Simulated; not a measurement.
# RbLaS2: Wannier runs under varied settings

Aim: run 2 Wannier inputs for RbLaS2 as typed, and read from each log whether it ends well.

Computed with an electronic-structure code (plane waves, PAW; the settings change from run to run, as each input shows, unless a step's input says otherwise).

2 further runs of the same task are left out: 2 that didn't finish.

**1. The structure to begin with**

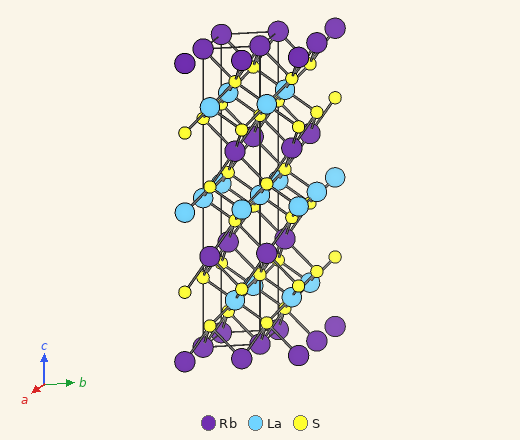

The starting structure, seen slightly off an axis (rubidium purple, lanthanum blue, sulfur yellow). 2×2×1 cells are drawn. Atoms on the faces are drawn again on the opposite ones. The cell drawn here is the conventional one.

As a file:

```cif
data_structure
_symmetry_space_group_name_H-M 'R-3m:H'
_symmetry_Int_Tables_number 166
_cell_length_a 4.3157
_cell_length_b 4.3157
_cell_length_c 22.9795
_cell_angle_alpha 90.000
_cell_angle_beta 90.000
_cell_angle_gamma 120.000
_cell_volume 370.67
loop_
_atom_site_label
_atom_site_type_symbol
_atom_site_symmetry_multiplicity
_atom_site_Wyckoff_symbol
_atom_site_fract_x
_atom_site_fract_y
_atom_site_fract_z
_atom_site_occupancy
Rb1 Rb 3 a 0.00000 0.00000 0.00000 1
La1 La 3 b 0.66667 0.33333 0.83333 1
S1 S 6 c 0.33333 0.66667 0.89973 1
```

Cell and atoms come from an earlier r2SCAN relaxation. No run includes spin-orbit coupling, which matters for La.

**2. Run 1**

The input, input.yaml:

```yaml
crystal:
  lattice:
    - [2.1578729616, 1.2458485353, 7.6598450468]
    - [-2.1578729616, 1.2458485353, 7.6598450468]
    - [0.0, -2.4916970705, 7.6598450468]
  atoms:
    - { symbol: Rb, position: [0.0, 0.0, 0.0] }
    - { symbol: La, position: [0.5, 0.5, 0.5] }
    - { symbol: S, position: [0.2330588998, 0.2330588998, 0.2330588998] }
    - { symbol: S, position: [0.7669411002, 0.7669411002, 0.7669411002] }
kpoints:
  mp_grid: { grid: [6, 6, 6] }
  band_path:
    path:
      - [[0.0, 0.0, 0.0], [0.5, 0.5, 0.5], [0.8156973668699, 0.1843026331301, 0.5]]
      - [[0.5, -0.1843026331301, 0.1843026331301], [0.5, 2.421607504933e-17, 2.421607504933e-17], [0.0, 0.0, 0.0], [0.342151316565, -0.342151316565, -9.968272340011e-19]]
      - [[0.657848683435, 4.843215009865e-17, 0.342151316565], [0.5, 4.843215009865e-17, 0.5], [0.0, 0.0, 0.0]]
    npoints: 10
hamiltonian:
  xc: pbe
scf:
  occupations: { method: fixed }
  n_extra_bands: 6
output:
  forces: false
  stress: false
  eigenvalues: true
  wannier:
    kmesh: [4, 4, 4]
    projections: [{ species: Rb, l: f }]
    minimise: true
    write_hr: true
    conv_tol: 1.0e-08
    max_iter: 1000
```

Launch:

```
$ dft run input.yaml --threads 4 --pin off --max-ram 3686MiB --backend cpu --events-out ev --progress --plain --runs-dir out
```

The program printed:

```text
Error: inconsistent input (output.wannier.projections): the file of Rb doesn't list 4f, and it can't be added: PBE doesn't bind the shell 4f of the free atom, whose level lies at +0.84 eV. Type an atom or ion with it (hamiltonian.pseudopotentials.projection_atoms), take another file or name another shell
```

It took 0.1 s on 4 threads of Arm Neoverse V1, shared host; peak memory 0.087 GiB.

What is wrong: The program refused the input. F orbitals are asked of an element that binds none here. To mend it, project on valence shells.

**3. Run 2**

input.yaml: that of step 2 with these lines changed.

```diff
@@ -22,3 +22,3 @@
   occupations: { method: fixed }
-  n_extra_bands: 6
+  n_extra_bands: 11
 output:
@@ -29,3 +29,3 @@
     kmesh: [4, 4, 4]
-    projections: [{ species: Rb, l: f }]
+    projections: [{ species: La, l: d, shell: 5 }, { species: S, l: p, shell: 3 }]
     minimise: true
@@ -34 +34,2 @@
     max_iter: 1000
+    disentanglement: { window: [-3.41, 19.9], frozen_window: [1.92, 9.09] }
```

Launch:

```
$ dft run input.yaml --threads 4 --pin off --max-ram 3686MiB --backend cpu --events-out ev --progress --plain --runs-dir out
```

The program printed:

```text
Warning: RAYON_NUM_THREADS=4 ignored (pool sized by the plan → 4); use --threads N
basis.fft_grid_basis auto: the FFT boxes are laid along the combinations [[1, 0, -1], [0, 1, -1], [0, 0, 1]] of the cell's own vectors, 4.316, 4.316 and 8.055 Å long. The dense box has 30×30×54 points. Along the cell's own vectors, as sized, it would have 54×54×54, 3.24 times as many. Of the 12 symmetry operations that the crystal satisfies within crystal.symmetry.tolerance (time reversal apart; of a slab, those that keep its plane) the dense box along the cell's own vectors carries 12, and the one as laid loses 8 of those. basis.fft_grid_basis: typed keeps the cell's own vectors: state it where this run's energies or levels are differenced outside the engine with another run's, or held beside a run that keeps those vectors.
La: projections on atomic orbitals take those of the free atom [Kr 4d10] 4f0 5s2 5p6 5d1 6s2, of charge +0.00 (hamiltonian.pseudopotentials.projection_atoms); the dataset's partial waves leave at most 1.9e-5 of an orbital's norm unspanned inside its sphere
scf.n_extra_bands = 11 over 16 filled bands (N_el = 32.0): the run solves 27 bands
Engine: dft, aarch64-unknown-linux-gnu
Pseudopotentials: kind: paw
Pseudopotential: Rb, paw, valence charge 9, recommended cutoff 420 eV (normal), Rb.paw
Pseudopotential: La, paw, valence charge 11, recommended cutoff 420 eV (normal), La.paw
Pseudopotential: S, paw, valence charge 6, recommended cutoff 420 eV (normal), S.paw
Functional definition: PBE
  parameter kappa = 0.804
  parameter beta = 0.06672455060314922
  exchange = pbe_x(kappa = kappa, mu = beta*pi^2/3)
  correlation = pbe_c(beta = beta)
Crystal: 4 atoms, lattice volume = 123.556 Å³
Basis set: ecut = 420 eV, 2425 PW (Γ), FFT grids on a1−a3, a2−a3, a3
Bands: 27, of which v1, the nominal top of the filled ones, is band 16 counted from 1 (15 counted from 0)
Symmetry: 12 space group operations
Space group: R-3m (ITA 166), of the structure as read, at distance tolerance 5.0e-5 Å
k-points: 32 of 216
Non-local potential: Rb, projectors of the file, l = 0: 3, l = 1: 2, l = 2: 2
Non-local potential: La, projectors of the file, l = 0: 3, l = 1: 2, l = 2: 2, l = 3: 3
Non-local potential: S, projectors of the file, l = 0: 2, l = 1: 2, l = 2: 2
PAW form: soft (Blöchl's): semilocal exchange-correlation on the pseudo side does not see the compensation charge
PAW one-centre angular grid: Rb, 110 points (default); XC on 64 Gauss nodes
PAW one-centre angular grid: La, 590 points (default); XC on 64 Gauss nodes
PAW one-centre angular grid: S, 110 points (default); XC on 64 Gauss nodes
Initial density: superposition of atomic densities (neutral atoms: chi_scale 0, normalization atom), corrected by the library's trained network
Initial wavefunctions: pseudopotential atomic-orbital guess
Functional: x = pbe(κ = 0.804, μ = 0.2195149727645171), c = pbe(β = 0.06672455060314922)
SCF iter   1: F=—  HF=-11329.198132 eV  |F-HF|=—  |Δ(HF+E_count)|=         —  Δρ=6.80e-4  dr2=4.44e-4  ethr=1.77e-3  ⟨swp⟩=4.8  Hψ=3205  notcnv=0  defer=114
preconditioner: auto → Resta (q_TF=auto, 2.178 Å⁻¹)  ε∞=3.5  [insulator: Δε(μ)=2.645 eV  Ē_g=11.212 eV  n_scr=28 (ndim 8)  ℏωp=17.7 eV  f_vac=0.033  ε∞_Penn≈3.5]
SCF iter   2: F=—  HF=-11329.195182 eV  |F-HF|=—  |Δ(HF+E_count)|=   2.95e-3  Δρ=3.86e-4  dr2=2.02e-4  ethr=1.39e-6  ⟨swp⟩=3.6  Hψ=2103  notcnv=0  defer=282
SCF iter   3: F=—  HF=-11329.195259 eV  |F-HF|=—  |Δ(HF+E_count)|=   7.72e-5  Δρ=1.59e-4  dr2=2.14e-5  ethr=6.32e-7  ⟨swp⟩=2.0  Hψ=1027  notcnv=0  defer=283
SCF iter   4: F=—  HF=-11329.195282 eV  |F-HF|=—  |Δ(HF+E_count)|=   2.25e-5  Δρ=4.79e-5  dr2=2.78e-6  ethr=6.70e-8  ⟨swp⟩=2.0  Hψ=1348  notcnv=0  defer=279
SCF iter   5: F=—  HF=-11329.195285 eV  |F-HF|=—  |Δ(HF+E_count)|=   3.36e-6  Δρ=2.03e-5  dr2=6.58e-7  ethr=8.68e-9  ⟨swp⟩=3.0  Hψ=1256  notcnv=0  defer=280
SCF iter   6: F=-11329.195285 eV  HF=-11329.195285 eV  |F-HF|=5.97e-10  |Δ(HF+E_count)|=   2.64e-7  Δρ=4.92e-6  dr2=3.47e-8  ethr=3.13e-10  ⟨swp⟩=7.7  Hψ=4392  notcnv=0
SCF 1 converged in 6 iterations: F = -11329.195285 eV  dr2 = 3.47e-8
NSCF: frozen V_eff on 73 k-points
NSCF: frozen V_eff on 16 k-points
the Wannier pass solved 16 of the 64 points of its mesh, and has the states at the others by symmetry: states obtained by the crystal's operations at points that were solved too leave a residual of 4.29e-13 eV (read by the count's bands and the next), within 8.33e-6 eV
NSCF: frozen V_eff on 16 k-points
the Wannier pass solved 16 of the 64 points of its mesh, and has the states at the others by symmetry: states obtained by the crystal's operations at points that were solved too leave a residual of 3.07e-13 eV (read by the count's bands and the next), within 8.33e-6 eV
NSCF: frozen V_eff on 16 k-points
the Wannier pass solved 16 of the 64 points of its mesh, and has the states at the others by symmetry: states obtained by the crystal's operations at points that were solved too leave a residual of 5.60e-13 eV (read by the count's bands and the next), within 8.33e-6 eV
SCF converged after 6 iterations
Free energy (F): -11329.195285 eV
Harris-Foulkes:  -11329.195285 eV  (|F-HF|=5.97e-10)
Internal energy: -11329.195285 eV  (E = F + TS)
E sigma→0 (E₀):  -11329.195285 eV
Fermi energy:    5.149982 eV
--- Per-component energies (eV) ---
  E_band       = -145.598765
  E_kinetic    = 598.572379
  E_local      = -1229.708203  (includes V_loc(G=0)·N_el)
  E_nonlocal   = 326.412794
  E_hartree    = 365.958300
  E_xc         = -465.657165
  E_vxc        = -461.188262  (∫ρ·V_xc dr)
  E_paw        = -9235.922654  (= ΣΔE_a)
  E_vpaw       = -111.606617  (= ΣTr[D̂ρ^β])
  E_aug_tail   = 0.000002  (compensation charges beyond the density's cutoff)
  E_ewald      = -1688.850739
  E_smearing   = -0.000000  (= −TS)
  E_closure    = -0.000000  (closes the sum)
  Σ components = -11329.195285   (vs F -11329.195285, Δ=0.00e0)
--- Band table (eV; the first three rows and the last of 32) ---
  k-point 0: bands = ["-25.7974", "-20.3249", "-9.8145", "-9.3721", "-9.3721", "-5.3987", "-5.0981", "-4.3426", "-4.3426", "-3.8629", "3.0732", "3.7913", "3.7913", "4.9708", "5.1500", "5.1500", "8.7635", "8.9433", "8.9433", "8.9550", "8.9550", "8.9639", "9.1500", "9.3425", "9.3782", "9.3782", "9.3803"]
  k-point 1: bands = ["-25.7900", "-20.3191", "-9.7634", "-9.5383", "-9.3966", "-5.2510", "-5.1045", "-4.3632", "-4.3632", "-3.9858", "3.3355", "3.8009", "3.9025", "4.5381", "5.0080", "5.0320", "8.4829", "8.8642", "8.9029", "8.9743", "9.0174", "9.1327", "9.1966", "9.2160", "9.5196", "9.7439", "10.0400"]
  k-point 2: bands = ["-25.7753", "-20.3075", "-9.8474", "-9.6378", "-9.4449", "-5.3275", "-4.8729", "-4.4038", "-4.3566", "-4.1709", "3.4743", "3.7713", "4.0566", "4.2777", "4.8481", "4.9157", "8.3153", "8.8225", "8.8228", "8.9261", "8.9499", "8.9854", "9.0993", "9.2360", "10.3702", "10.4423", "10.4586"]
  k-point 31: bands = ["-25.7974", "-20.3250", "-9.8097", "-9.3721", "-9.3721", "-5.6583", "-4.6313", "-4.3427", "-4.3427", "-4.0885", "3.4789", "3.8389", "3.8389", "4.3185", "5.0556", "5.0556", "8.6586", "8.9429", "8.9429", "9.0236", "9.0236", "9.1500", "9.1878", "9.3380", "9.3380", "9.3525", "10.2589"]
WARN: one of the run's output files is refused, and neither it nor the files that depend on it are written in full: <dir> frozen window holds 12 > num_wann = 11 bands at ik = 0 (ik counts from 0, the k-points of the .win, .mmn and .eig files from 1)
Error: frozen window holds 12 > num_wann = 11 bands at ik = 0 (ik counts from 0, the k-points of the .win, .mmn and .eig files from 1)
```

It took 10 s on 4 threads of Arm Neoverse V1, shared host; peak memory 0.47 GiB.

Diagnosis: The run stopped with an error. The frozen window holds more states than there are functions. Fix: project on all shells that make up the frozen bands, or narrow the frozen window.

**4. Summary**

```tsv
run	settings	ended	fault	time
1	PBE, 7 functions, 4×4×4	refused	f orbitals are asked of an element that binds none here	0.1 s
2	PBE, 11 functions, 4×4×4, window -3.41 to 19.9 eV, frozen 1.92 to 9.09 eV	stopped by an error	the frozen window holds more states than there are functions	10 s
```

**Reading.** 1 refused, 1 stopped by an error. No run passed without a fault or warning, so no result is quoted.
